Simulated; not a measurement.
Single-point calculation, with input and output: NiS (part 1 of 2)

NiS (8 atoms in the cell), computed with DFT, PBE, plane waves, PAW, Ueff = 6.2 eV on Ni d, spin-polarised.

The structure derives from an entry of the Crystallography Open Database. Figures and captions count atoms from 1; the log counts them from 0 in places.

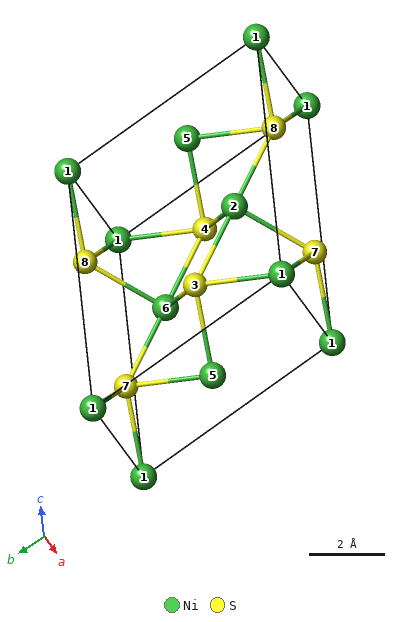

The input geometry (ball-and-stick view of the reduced cell, seen at an oblique angle; atoms are numbered from 1 in the order of the input). Near neighbours in the crystal (not all of them lie inside the picture): Ni has 6 S at 2.51 Å; S has 6 Ni at 2.51 Å.

Input
```yaml
crystal:
  lattice:
    - [-1.7852435975, 3.0921326148, 5.7270374714]
    - [1.7852435975, -3.0921326148, 5.7270374714]
    - [1.7800035591, 3.0891072772, -5.7270374714]
  atoms:
    - { symbol: Ni, position: [0.0, 0.0, 0.0], spin: 2.0 }
    - { symbol: Ni, position: [0.25, 0.25, 0.0], spin: 2.0 }
    - { symbol: S, position: [0.4583426055, 0.1250278164, 0.3333704219] }
    - { symbol: S, position: [0.5416573945, 0.8749721836, 0.6666295781] }
    - { symbol: Ni, position: [0.5, 0.5, 0.0], spin: 2.0 }
    - { symbol: Ni, position: [0.75, 0.75, 0.0], spin: 2.0 }
    - { symbol: S, position: [0.9583426055, 0.6250278164, 0.3333704219] }
    - { symbol: S, position: [1.0416573945, 1.3749721836, 0.6666295781] }
basis:
  ecutwfc: 300
  ecutrho_ratio: 4
kpoints:
  mp_grid: { grid: [4, 4, 4] }
hamiltonian:
  xc: pbe
  hubbard: { sites: [{ species: Ni, l: d, u_eff: 6.2 }] }
scf:
  occupations: { method: gaussian, width: 0.05 }
output:
  forces: true
  stress: true
  eigenvalues: true
  populations: true
  hubbard: { sites: [{ species: Ni, l: d }] }
magnetization:
  spin_polarized: true
```

Run on 1 thread of Arm Neoverse V1, 24 GiB of memory available, shared host.

Command:
```bash
dft run input.yaml --threads 1 --pin off --max-ram 2560MiB --backend cpu --events-out ev --progress --plain --runs-dir out
```

Output
```
Warning: basis.ecutwfc = 300 eV is below the records' recommended 420 eV, and the density's cutoff is lower with it unless basis.ecutrho_ratio is high enough to keep the records' density cutoff: compare with a run at a higher cutoff
Warning: basis.ecutrho_ratio = 4 (ecutrho = 1200 eV) is below the records' recommended 1680 eV
basis.fft_grid_basis auto: the FFT boxes are laid along the combinations [[1, 0, 1], [0, 1, 1], [0, 0, 1]] of the cell's own vectors, 6.181, 3.565 and 6.746 Å long. The dense box has 36×24×40 points. Along the cell's own vectors, as sized, it would have 40×40×40, 1.85 times as many. Of the 8 symmetry operations that the crystal satisfies within crystal.symmetry.tolerance (time reversal apart; of a slab, those that keep its plane) the dense box along the cell's own vectors carries 8, and the one as laid loses 4 of those. basis.fft_grid_basis: typed keeps the cell's own vectors: state it where this run's energies or levels are differenced outside the engine with another run's, or held beside a run that keeps those vectors.
Ni: projections on atomic orbitals take those of the free atom [Ne] 3s2 3p6 3d8 4s2, of charge +0.00 (hamiltonian.pseudopotentials.projection_atoms); the dataset's partial waves leave at most 1.6e-6 of an orbital's norm unspanned inside its sphere
S: projections on atomic orbitals take those of the free atom [Ne] 3s2 3p4, of charge +0.00 (hamiltonian.pseudopotentials.projection_atoms); the dataset's partial waves leave at most 1.6e-7 of an orbital's norm unspanned inside its sphere
Engine: dft, aarch64-unknown-linux-gnu
Pseudopotentials: kind: paw
Pseudopotential: Ni, paw, valence charge 18, recommended cutoff 420 eV (normal), Ni.paw
Pseudopotential: S, paw, valence charge 6, recommended cutoff 420 eV (normal), S.paw
Functional definition: PBE
  parameter kappa = 0.804
  parameter beta = 0.06672455060314922
  exchange = pbe_x(kappa = kappa, mu = beta*pi^2/3)
  correlation = pbe_c(beta = beta)
Crystal: 8 atoms, lattice volume = 126.210 Å³
Basis set: ecut = 300 eV, 1481 PW (Γ), FFT grids on a1+a3, a2+a3, a3, exchange–correlation on 72×48×80 points (8 copies of the dense FFT grid, shifted against one another)
Bands: 63, of which v1, the nominal top of the filled ones, is band 48 counted from 1 (47 counted from 0)
Symmetry: 8 space group operations
Space group: Cmcm (ITA 63), of the structure as read, at distance tolerance 5.0e-5 Å
Magnetic group: BNS 63.457 (UNI 555), of the structure as read, at distance tolerance 5.0e-5 Å
k-points: 24 of 64
Non-local potential: Ni, projectors of the file, l = 0: 3, l = 1: 2, l = 2: 3, l = 3: 1
Non-local potential: S, projectors of the file, l = 0: 2, l = 1: 2, l = 2: 2
PAW form: soft (Blöchl's): semilocal exchange-correlation on the pseudo side does not see the compensation charge
PAW one-centre angular grid: Ni, 590 points (default); XC on 64 Gauss nodes
PAW one-centre angular grid: S, 110 points (default); XC on 64 Gauss nodes
Initial density: superposition of atomic densities (chi_scale 0.1, normalization cell)
Starting moments: Σ|m| = 8 μB on 4 of 8 sites
Initial wavefunctions: pseudopotential atomic-orbital guess
Functional: x = pbe(κ = 0.804, μ = 0.2195149727645171), c = pbe(β = 0.06672455060314922)
SCF iter   1: F=—  HF=-26954.468801 eV  |F-HF|=—  |Δ(HF+E_count)|=         —  Δρ=1.96e-1 (↑2.46e-2 ↓1.96e-1)  dr2=3.54e1  dr2_m=1.24e1  M=2.961 μB ∫|m|=2.996 μB  β_m=0.30  ethr=3.10e-3  ⟨swp⟩=6.0  Hψ=10672  notcnv=0  defer=3
preconditioner: auto → Kerker (q_TF=auto, 2.607 Å⁻¹)  [metal: Δε(μ)=0.005 eV  Ē_g=10.134 eV  σ=0.050 eV  W_gap=0.06  n_scr=38 (ndim 8)  ℏωp=26.4 eV  f_vac=0.000  D(μ)=10.16/eV (n_scr^D=110)]
spin=Collinear: Kerker preconditioning applied to the charge; magnetization (m = ρ↑ − ρ↓) channel mixes plain (no charge-response kernel on spin).
SCF iter   2: F=—  HF=-26954.475081 eV  |F-HF|=—  |Δ(HF+E_count)|=   6.28e-3  Δρ=4.15e-2 (↑4.10e-2 ↓4.15e-2)  dr2=5.91e-1  dr2_m=1.45e0  M=5.017 μB ∫|m|=5.058 μB  β_m=0.30  ethr=3.10e-3  ⟨swp⟩=2.6  Hψ=5998  notcnv=0  defer=432
SCF iter   3: F=—  HF=-26955.765968 eV  |F-HF|=—  |Δ(HF+E_count)|=    1.29e0  Δρ=4.33e-2 (↑2.07e-2 ↓4.33e-2)  dr2=7.92e-1  dr2_m=9.96e-1  M=4.859 μB ∫|m|=4.897 μB  β_m=0.30  ethr=6.16e-4  ⟨swp⟩=2.1  Hψ=5538  notcnv=0  defer=398
SCF iter   4: F=—  HF=-26956.715800 eV  |F-HF|=—  |Δ(HF+E_count)|=   9.50e-1  Δρ=2.24e-2 (↑2.24e-2 ↓1.93e-2)  dr2=9.26e-1  dr2_m=3.20e-1  M=6.179 μB ∫|m|=6.211 μB  β_m=1.00  ethr=6.16e-4  ⟨swp⟩=2.0  Hψ=5060  notcnv=0  defer=398
SCF iter   5: F=—  HF=-26957.637857 eV  |F-HF|=—  |Δ(HF+E_count)|=   9.22e-1  Δρ=3.64e-2 (↑1.11e-2 ↓3.64e-2)  dr2=1.98e0  dr2_m=3.50e-1  M=7.274 μB ∫|m|=7.320 μB  β_m=1.00  ethr=6.16e-4  ⟨swp⟩=3.1  Hψ=5975  notcnv=0  defer=379
SCF iter   6: F=—  HF=-26958.456165 eV  |F-HF|=—  |Δ(HF+E_count)|=   8.18e-1  Δρ=3.47e-2 (↑1.51e-2 ↓3.47e-2)  dr2=2.83e0  dr2_m=1.62e-1  M=7.868 μB ∫|m|=7.923 μB  β_m=1.00  ethr=6.16e-4  ⟨swp⟩=2.0  Hψ=3420  notcnv=0  defer=379
SCF iter   7: F=—  HF=-26960.309862 eV  |F-HF|=—  |Δ(HF+E_count)|=    1.85e0  Δρ=5.39e-2 (↑3.24e-2 ↓5.39e-2)  dr2=9.21e0  dr2_m=1.40e-1  M=8.000 μB ∫|m|=8.082 μB  β_m=1.00  ethr=6.16e-4  ⟨swp⟩=2.5  Hψ=4649  notcnv=0  defer=368
SCF iter   8: F=—  HF=-26959.659918 eV  |F-HF|=—  |Δ(HF+E_count)|=   6.50e-1  Δρ=2.56e-2 (↑2.56e-2 ↓2.34e-2)  dr2=3.14e0  dr2_m=1.67e-3  M=8.000 μB ∫|m|=8.064 μB  β_m=0.30  ethr=6.16e-4  ⟨swp⟩=2.4  Hψ=4837  notcnv=0  defer=368
SCF iter   9: F=—  HF=-26959.773022 eV  |F-HF|=—  |Δ(HF+E_count)|=   1.13e-1  Δρ=2.00e-2 (↑2.00e-2 ↓1.88e-2)  dr2=1.86e0  dr2_m=7.87e-4  M=8.000 μB ∫|m|=8.062 μB  β_m=0.30  ethr=6.16e-4  ⟨swp⟩=2.0  Hψ=4021  notcnv=0  defer=368
Mixer restart at iter 9: flushing history
spin-set hold released at iteration 9 (site moments contracting): the magnetisation degrees of freedom join the quasi-Newton model from the next iteration; the mixer history was flushed
SCF iter  10: F=—  HF=-26959.710740 eV  |F-HF|=—  |Δ(HF+E_count)|=   6.23e-2  Δρ=9.91e-3 (↑9.91e-3 ↓6.28e-3)  dr2=4.43e-1  dr2_m=4.60e-3  M=8.000 μB ∫|m|=8.055 μB  β_m=0.42  ethr=6.16e-4  ⟨swp⟩=2.0  Hψ=4555  notcnv=0  defer=360
SCF iter  11: F=—  HF=-26959.764241 eV  |F-HF|=—  |Δ(HF+E_count)|=   5.35e-2  Δρ=4.48e-3 (↑4.48e-3 ↓3.39e-3)  dr2=1.13e-1  dr2_m=5.20e-4  M=8.000 μB ∫|m|=8.054 μB  β_m=0.53  ethr=4.62e-4  ⟨swp⟩=2.1  Hψ=3904  notcnv=0  defer=360
SCF iter  12: F=—  HF=-26959.756159 eV  |F-HF|=—  |Δ(HF+E_count)|=   8.08e-3  Δρ=1.46e-3 (↑1.33e-3 ↓1.46e-3)  dr2=4.17e-3  dr2_m=4.34e-5  M=8.000 μB ∫|m|=8.052 μB  β_m=0.77  ethr=1.17e-4  ⟨swp⟩=2.0  Hψ=4511  notcnv=0  defer=360
SCF iter  13: F=—  HF=-26959.758926 eV  |F-HF|=—  |Δ(HF+E_count)|=   2.77e-3  Δρ=1.13e-3 (↑2.58e-4 ↓1.13e-3)  dr2=1.07e-3  dr2_m=3.23e-4  M=8.000 μB ∫|m|=8.050 μB  β_m=0.88  ethr=4.35e-6  ⟨swp⟩=2.4  Hψ=5253  notcnv=0  defer=360
SCF iter  14: F=—  HF=-26959.758977 eV  |F-HF|=—  |Δ(HF+E_count)|=   5.06e-5  Δρ=1.08e-4 (↑4.77e-5 ↓1.08e-4)  dr2=1.42e-5  dr2_m=2.64e-6  M=8.000 μB ∫|m|=8.051 μB  β_m=0.94  ethr=1.11e-6  ⟨swp⟩=2.1  Hψ=4187  notcnv=0  defer=360
SCF iter  15: F=—  HF=-26959.758994 eV  |F-HF|=—  |Δ(HF+E_count)|=   1.75e-5  Δρ=8.67e-5 (↑2.34e-5 ↓8.67e-5)  dr2=8.28e-6  dr2_m=1.61e-6  M=8.000 μB ∫|m|=8.051 μB  β_m=0.97  ethr=1.48e-8  ⟨swp⟩=2.6  Hψ=4698  notcnv=0  defer=360
SCF iter  16: F=—  HF=-26959.759004 eV  |F-HF|=—  |Δ(HF+E_count)|=   9.59e-6  Δρ=3.60e-5 (↑8.53e-6 ↓3.60e-5)  dr2=1.85e-6  dr2_m=2.86e-7  M=8.000 μB ∫|m|=8.051 μB  β_m=0.99  ethr=8.62e-9  ⟨swp⟩=2.0  Hψ=4581  notcnv=0  defer=360
SCF iter  17: F=—  HF=-26959.759004 eV  |F-HF|=—  |Δ(HF+E_count)|=   3.81e-7  Δρ=8.01e-6 (↑4.20e-6 ↓8.01e-6)  dr2=1.16e-7  dr2_m=1.41e-8  M=8.000 μB ∫|m|=8.051 μB  β_m=0.99  ethr=1.93e-9  ⟨swp⟩=2.0  Hψ=4028  notcnv=0  defer=360
SCF iter  18: F=-26959.759005 eV  HF=-26959.759005 eV  |F-HF|=6.77e-9  |Δ(HF+E_count)|=   2.35e-7  Δρ=6.31e-6 (↑3.07e-6 ↓6.31e-6)  dr2=5.28e-8  dr2_m=5.14e-9  M=8.000 μB ∫|m|=8.051 μB  ethr=1.04e-10  ⟨swp⟩=8.2  Hψ=11815  notcnv=0
SCF 1 converged in 18 iterations: F = -26959.759005 eV  dr2 = 5.28e-8
  greatest PAW one-centre occupation: 1.003 electrons in one spin orbital (limit 2), on the Ni atom at site 4 (counted from 0), in its partial waves of l = 1
Symmetry: 2 space group operations
k-points: 36 of 64
Initial density: read from a saved state, or passed on in memory by an earlier SCF of this step, an earlier step, the calling program or the single point that the run made first
Starting moments: Σ|m| = 8 μB on 4 of 8 sites; this step starts from the density that it was given
Initial wavefunctions: those read from a saved state, or passed on in memory by an earlier step or the calling program
iter 1 solved again at ethr=5.48e-11 eV; its pass at ethr=1.04e-6 eV (dr2=5.26e-8 eV) is discarded
```

The run behind this (8 atoms in its input) took 2.1 min (wall time) on one thread of Arm Neoverse V1. The machine was shared, so the time is rough. The program was a development build.
